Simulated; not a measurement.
**Run report: GaAs, single-point calculation (part 1 of 2)**

- system: GaAs (F-43m, 32 atoms in the cell)
- method: DFT PBEsol, scalar-relativistic, plane waves, PAW, no spin polarisation

The structure derives from a Materials Project entry. It belongs to a series of runs on one base structure; here: the perfect crystal in a cell of 32 atoms.

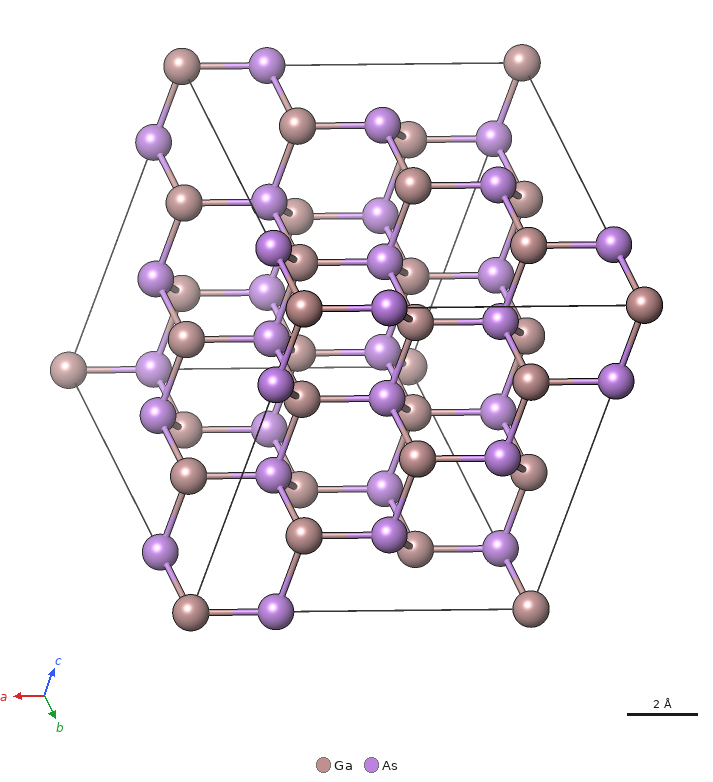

Figure 1. The structure (ball-and-stick view of the cell of the calculation, seen at an oblique angle).

The input:
```yaml
crystal:
  lattice:
    - [-5.6579527708, -5.6579527708, 5.6579527708]
    - [5.6579527708, -5.6579527708, -5.6579527708]
    - [5.6579527708, 5.6579527708, 5.6579527708]
  atoms:
    - { symbol: Ga, position: [0.25, 0.0, 0.75] }
    - { symbol: Ga, position: [0.0, 0.0, 0.0] }
    - { symbol: Ga, position: [0.5, 0.75, 0.75] }
    - { symbol: Ga, position: [0.25, 0.75, 0.0] }
    - { symbol: Ga, position: [0.0, 0.75, 0.25] }
    - { symbol: Ga, position: [0.75, 0.0, 0.25] }
    - { symbol: Ga, position: [0.5, 0.0, 0.5] }
    - { symbol: Ga, position: [0.0, 0.25, 0.75] }
    - { symbol: Ga, position: [0.75, 0.5, 0.75] }
    - { symbol: Ga, position: [0.5, 0.5, 0.0] }
    - { symbol: Ga, position: [0.25, 0.5, 0.25] }
    - { symbol: Ga, position: [0.0, 0.5, 0.5] }
    - { symbol: Ga, position: [0.75, 0.75, 0.5] }
    - { symbol: Ga, position: [0.75, 0.25, 0.0] }
    - { symbol: Ga, position: [0.5, 0.25, 0.25] }
    - { symbol: Ga, position: [0.25, 0.25, 0.5] }
    - { symbol: As, position: [0.25, 0.75, 0.75] }
    - { symbol: As, position: [0.0, 0.75, 0.0] }
    - { symbol: As, position: [0.5, 0.5, 0.75] }
    - { symbol: As, position: [0.25, 0.5, 0.0] }
    - { symbol: As, position: [0.0, 0.5, 0.25] }
    - { symbol: As, position: [0.75, 0.75, 0.25] }
    - { symbol: As, position: [0.5, 0.75, 0.5] }
    - { symbol: As, position: [0.0, 0.0, 0.75] }
    - { symbol: As, position: [0.75, 0.25, 0.75] }
    - { symbol: As, position: [0.5, 0.25, 0.0] }
    - { symbol: As, position: [0.25, 0.25, 0.25] }
    - { symbol: As, position: [0.0, 0.25, 0.5] }
    - { symbol: As, position: [0.75, 0.5, 0.5] }
    - { symbol: As, position: [0.75, 0.0, 0.0] }
    - { symbol: As, position: [0.5, 0.0, 0.25] }
    - { symbol: As, position: [0.25, 0.0, 0.5] }
basis:
  ecutwfc: 420
  xc_grid: 2
kpoints:
  mp_grid: { grid: [3, 3, 3], shift: [0.0, 0.0, 0.0] }
hamiltonian:
  xc: pbesol
scf:
  occupations: { method: gaussian, width: 0.02 }
output:
  forces: true
  stress: true
  eigenvalues: true
```

Run on 4 threads of Intel Xeon @ 2.50GHz (Skylake/Cascade Lake), 189 GiB of memory available, shared host.

Command:
```bash
dft run input.yaml --threads 4 --pin off --max-ram 8192MiB --backend cpu --events-out ev --progress --plain --runs-dir out
```

What the program printed:
```
Engine: dft, x86_64-unknown-linux-gnu
Pseudopotentials: kind: paw
Pseudopotential: Ga, paw, valence charge 13, recommended cutoff 420 eV (normal), Ga.paw
Pseudopotential: As, paw, valence charge 15, recommended cutoff 420 eV (normal), As.paw
Functional definition: PBEsol
  exchange = pbesol_x
  correlation = pbesol_c
Crystal: 32 atoms, lattice volume = 724.499 Å³
Basis set: ecut = 420 eV, 14171 PW (Γ), exchange–correlation on 144×144×144 points (8 copies of the dense FFT grid, shifted against one another)
Bands: 269, of which v1, the nominal top of the filled ones, is band 224 counted from 1 (223 counted from 0)
Symmetry: 384 space group operations
Space group: F-43m (ITA 216), of the structure as read, at distance tolerance 9.0e-5 Å
k-points: 4 of 27 (time reversal used)
Non-local potential: Ga, projectors of the file, l = 0: 2, l = 1: 2, l = 2: 3, l = 3: 1
Non-local potential: As, projectors of the file, l = 0: 2, l = 1: 2, l = 2: 3, l = 3: 1
PAW form: soft (Blöchl's): semilocal exchange-correlation on the pseudo side does not see the compensation charge
PAW frozen core: Ga, regenerated for the run's functional, and the local potential with it (the file was generated under x = pbe(κ = 0.804, μ = 0.2195149727645171), c = pbe(β = 0.06672455060314922))
PAW frozen core: As, regenerated for the run's functional, and the local potential with it (the file was generated under x = pbe(κ = 0.804, μ = 0.2195149727645171), c = pbe(β = 0.06672455060314922))
PAW one-centre angular grid: Ga, 590 points (default); XC on 64 Gauss nodes
PAW one-centre angular grid: As, 590 points (default); XC on 64 Gauss nodes
Initial density: superposition of atomic densities (neutral atoms: chi_scale 0, normalization atom), corrected by the library's trained network
Initial wavefunctions: pseudopotential atomic-orbital guess
Functional: x = pbesol(κ = 0.804, μ = 0.12345679012345678), c = pbesol(β = 0.046)
SCF iter   1: F=—  HF=-136909.794912 eV  |F-HF|=—  |Δ(HF+E_count)|=         —  Δρ=3.46e-3  dr2=1.35e-1  ethr=1.77e-3  ⟨swp⟩=6.0  Hψ=3597  notcnv=0  defer=4
preconditioner: auto → Resta (q_TF=auto, 2.518 Å⁻¹)  ε∞=3.6  [insulator: Δε(μ)=0.412 eV  Ē_g=14.382 eV  σ=0.020 eV  W_gap=1.00  n_scr=200 (ndim 8)  ℏωp=23.4 eV  f_vac=0.091  D(μ)=0.00/eV (n_scr^D=0)  ε∞_Penn≈3.6]
SCF iter   2: F=—  HF=-136909.741128 eV  |F-HF|=—  |Δ(HF+E_count)|=   5.38e-2  Δρ=1.70e-3  dr2=3.36e-2  ethr=3.01e-5  ⟨swp⟩=2.8  Hψ=1992  notcnv=0  defer=157
SCF iter   3: F=—  HF=-136909.737085 eV  |F-HF|=—  |Δ(HF+E_count)|=   4.04e-3  Δρ=5.56e-4  dr2=4.15e-3  ethr=7.49e-6  ⟨swp⟩=2.0  Hψ=1188  notcnv=0  defer=121
automatic band count: iteration 3 solves 260 bands in place of 269: the levels show a gap, and the empty bands left out lie too high to hold charge; the band table lists the bands solved (type scf.n_extra_bands for more)
SCF iter   4: F=—  HF=-136909.737612 eV  |F-HF|=—  |Δ(HF+E_count)|=   5.27e-4  Δρ=1.98e-4  dr2=5.12e-4  ethr=9.27e-7  ⟨swp⟩=2.5  Hψ=1750  notcnv=0  defer=121
SCF iter   5: F=—  HF=-136909.737825 eV  |F-HF|=—  |Δ(HF+E_count)|=   2.13e-4  Δρ=1.30e-4  dr2=8.10e-5  ethr=1.14e-7  ⟨swp⟩=2.0  Hψ=1495  notcnv=0  defer=121
SCF iter   6: F=—  HF=-136909.737925 eV  |F-HF|=—  |Δ(HF+E_count)|=   9.92e-5  Δρ=3.07e-5  dr2=3.74e-6  ethr=1.81e-8  ⟨swp⟩=2.0  Hψ=1495  notcnv=0  defer=121
SCF iter   7: F=—  HF=-136909.737931 eV  |F-HF|=—  |Δ(HF+E_count)|=   6.65e-6  Δρ=9.70e-6  dr2=4.18e-7  ethr=8.36e-10  ⟨swp⟩=2.0  Hψ=1815  notcnv=0  defer=121
SCF iter   8: F=-136909.737932 eV  HF=-136909.737932 eV  |F-HF|=1.68e-8  |Δ(HF+E_count)|=   1.96e-7  Δρ=1.42e-6  dr2=1.09e-8  ethr=2.23e-11  ⟨swp⟩=9.0  Hψ=4688  notcnv=0
SCF 1 converged in 8 iterations: F = -136909.737932 eV  dr2 = 1.09e-8
  greatest PAW one-centre occupation: 0.999 electrons in one spin orbital (limit 2), on the As atom at site 31 (counted from 0), in its partial waves of l = 2
```

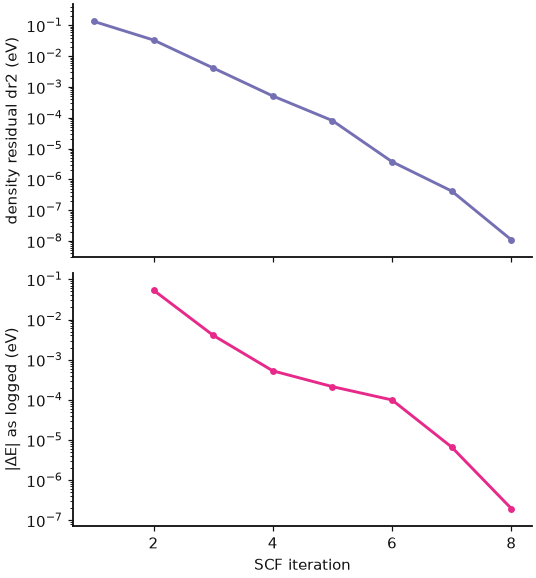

Figure 2. Convergence of the self-consistent field: density residual dr2 and size of the energy change against the SCF iteration. The residual falls at every step.

```
SCF converged after 8 iterations
Free energy (F): -136909.737932 eV
Harris-Foulkes:  -136909.737932 eV  (|F-HF|=1.68e-8)
Internal energy: -136909.737932 eV  (E = F + TS)
E sigma→0 (E₀):  -136909.737932 eV
Fermi energy:    8.231685 eV
--- Per-component energies (eV) ---
  E_band       = -5071.916419
  E_kinetic    = 3509.688289
  E_local      = -62753.547101  (includes V_loc(G=0)·N_el)
  E_nonlocal   = -3876.783865
  E_hartree    = 31568.141784
  E_xc         = -2355.642602
  E_vxc        = -2198.585214  (∫ρ·V_xc dr)
  E_paw        = -59883.673915  (= ΣΔE_a)
  E_vpaw       = -2888.954309  (= ΣTr[D̂ρ^β])
  E_aug_tail   = -0.002198  (compensation charges beyond the density's cutoff)
  E_ewald      = -43147.188828
  E_core_change = 29.270504  (= ΣΔE_core)
  E_smearing   = -0.000000  (= −TS)
  E_closure    = 0.000000  (closes the sum)
  Σ components = -136909.737932   (vs F -136909.737932, Δ=0.00e0)
--- Forces (eV/Å), atoms counted from 1 ---
  atom   1  Ga    -0.00000000    -0.00000000    -0.00000000
  atom   2  Ga    -0.00000000    -0.00000000    -0.00000000
  atom   3  Ga    -0.00000000    -0.00000000     0.00000000
  atom   4  Ga    -0.00000000    -0.00000000    -0.00000000
  atom   5  Ga    -0.00000000    -0.00000000    -0.00000000
  atom   6  Ga    -0.00000000    -0.00000000     0.00000000
  atom   7  Ga    -0.00000000     0.00000000     0.00000000
  atom   8  Ga    -0.00000000    -0.00000000    -0.00000000
  atom   9  Ga    -0.00000000    -0.00000000     0.00000000
  atom  10  Ga    -0.00000000    -0.00000000     0.00000000
  atom  11  Ga    -0.00000000    -0.00000000    -0.00000000
  atom  12  Ga    -0.00000000    -0.00000000     0.00000000
  atom  13  Ga    -0.00000000    -0.00000000    -0.00000000
  atom  14  Ga    -0.00000000    -0.00000000     0.00000000
  atom  15  Ga    -0.00000000    -0.00000000     0.00000000
  atom  16  Ga    -0.00000000    -0.00000000    -0.00000000
  atom  17  As     0.00000000     0.00000000     0.00000000
  atom  18  As     0.00000000    -0.00000000    -0.00000000
  atom  19  As     0.00000000     0.00000000    -0.00000000
  atom  20  As     0.00000000     0.00000000     0.00000000
  atom  21  As     0.00000000     0.00000000     0.00000000
  atom  22  As     0.00000000     0.00000000     0.00000000
  atom  23  As     0.00000000     0.00000000    -0.00000000
  atom  24  As     0.00000000    -0.00000000    -0.00000000
  atom  25  As     0.00000000     0.00000000     0.00000000
  atom  26  As     0.00000000     0.00000000    -0.00000000
  atom  27  As     0.00000000     0.00000000     0.00000000
  atom  28  As     0.00000000     0.00000000     0.00000000
  atom  29  As     0.00000000     0.00000000     0.00000000
  atom  30  As     0.00000000    -0.00000000     0.00000000
  atom  31  As     0.00000000    -0.00000000    -0.00000000
  atom  32  As     0.00000000     0.00000000     0.00000000
  max |Σ_I F_I| component: 2.45e-16 eV/Å
--- Stress (GPa, compression-positive) ---
        0.021988      -0.000000      -0.000000
        0.000000       0.021988      -0.000000
       -0.000000      -0.000000       0.021988
  P = ⅓ Tr σ = 0.0220 GPa (0.220 kbar)
--- Band table (eV) ---
  k-point 0: bands = ["-27.1502", "-27.1502", "-27.1502", "-27.1494", "-27.1494", "-27.1494", "-27.1490", "-27.1490", "-27.1490", "-27.1490", "-27.1490", "-27.1490", "-27.1490", "-27.1490", "-27.1490", "-27.1490", "-27.1490", "-27.1490", "-27.1487", "-27.1487", "-27.1487", "-27.1487", "-27.1487", "-27.1487", "-27.1487", "-27.1487", "-27.1487", "-27.1487", "-27.1487", "-27.1487", "-27.1485", "-27.1485", "-27.1485", "-27.1485", "-27.1485", "-27.1485", "-27.1485", "-27.1485", "-27.1485", "-27.1485",
      "-27.1485", "-27.1485", "-27.1476", "-27.1476", "-27.1476", "-27.1476", "-27.1476", "-27.1476", "-27.1400", "-27.1400", "-27.1400", "-27.1395", "-27.1395", "-27.1393", "-27.1393", "-27.1393", "-27.1393", "-27.1393", "-27.1393", "-27.1393", "-27.1393", "-27.1393", "-27.1393", "-27.1393", "-27.1393", "-27.1393", "-27.1393", "-27.1393", "-27.1393", "-27.1393", "-27.1393", "-27.1393", "-27.1393", "-27.1393", "-27.1393", "-27.1393", "-27.1393", "-27.1385", "-27.1385", "-27.1385",
      "-6.8734", "-6.8734", "-6.8734", "-6.8386", "-6.8386", "-6.8386", "-6.8386", "-6.8386", "-6.8386", "-6.8386", "-6.8386", "-6.8386", "-6.8386", "-6.8386", "-6.8386", "-6.7606", "-6.7606", "-6.7606", "-6.7373", "-6.7373", "-6.7373", "-6.7373", "-6.7373", "-6.7373", "-6.7373", "-6.7373", "-6.7373", "-6.7373", "-6.7373", "-6.7373", "-6.7353", "-6.7353", "-6.7353", "-6.7353", "-6.7353", "-6.7353", "-6.7353", "-6.7353", "-6.7353", "-6.7353",
      "-6.7353", "-6.7353", "-6.7112", "-6.7112", "-6.7112", "-6.7112", "-6.7112", "-6.7112", "-6.7079", "-6.7079", "-6.7079", "-6.6838", "-6.6838", "-6.6838", "-6.6838", "-6.6838", "-6.6838", "-6.6838", "-6.6838", "-6.6838", "-6.6838", "-6.6838", "-6.6838", "-6.6818", "-6.6818", "-6.6817", "-6.6817", "-6.6817", "-6.6817", "-6.6817", "-6.6817", "-6.6817", "-6.6817", "-6.6817", "-6.6817", "-6.6817", "-6.6817", "-6.6695", "-6.6695", "-6.6695",
      "-4.7176", "-3.0779", "-3.0779", "-3.0779", "-3.0779", "-3.0779", "-3.0779", "-3.0779", "-3.0779", "-3.0779", "-3.0779", "-3.0779", "-3.0779", "-2.2165", "-2.2165", "-2.2165", "1.1925", "1.1925", "1.1925", "2.3613", "2.3613", "2.3613", "2.3613", "2.3613", "2.3613", "2.3613", "2.3613", "2.3613", "2.3613", "2.3613", "2.3613", "4.6321", "4.6321", "4.6321", "4.6321", "4.6321", "4.6321", "4.6321", "4.6321", "4.6321",
      "4.6321", "4.6321", "4.6321", "5.3348", "5.3348", "5.3348", "5.3348", "5.3348", "5.3348", "6.7968", "6.7968", "6.7968", "6.7968", "6.7968", "6.7968", "6.7968", "6.7968", "6.7968", "6.7968", "6.7968", "6.7968", "8.0185", "8.0185", "8.0185", "8.4438", "9.3796", "9.3796", "9.3796", "9.6012", "9.6012", "9.6012", "10.6880", "10.6880", "10.6880", "10.6880", "10.6880", "10.6880", "10.6880", "10.6880", "10.6880",
      "10.6880", "10.6880", "10.6880", "11.7191", "11.7191", "11.7191", "13.5652", "13.5652", "13.5652", "13.5652", "13.5652", "13.5652", "13.5652", "13.5652", "13.5652", "13.5652", "13.5652", "13.5652", "13.6431", "13.6431"]
```

Run time: the PBEsol single point behind this (32 atoms in its input) needed 62 s of wall time on 4 threads of Intel Xeon at 2.5 GHz (Skylake/Cascade Lake). The machine was shared with other jobs. The program was a development build.
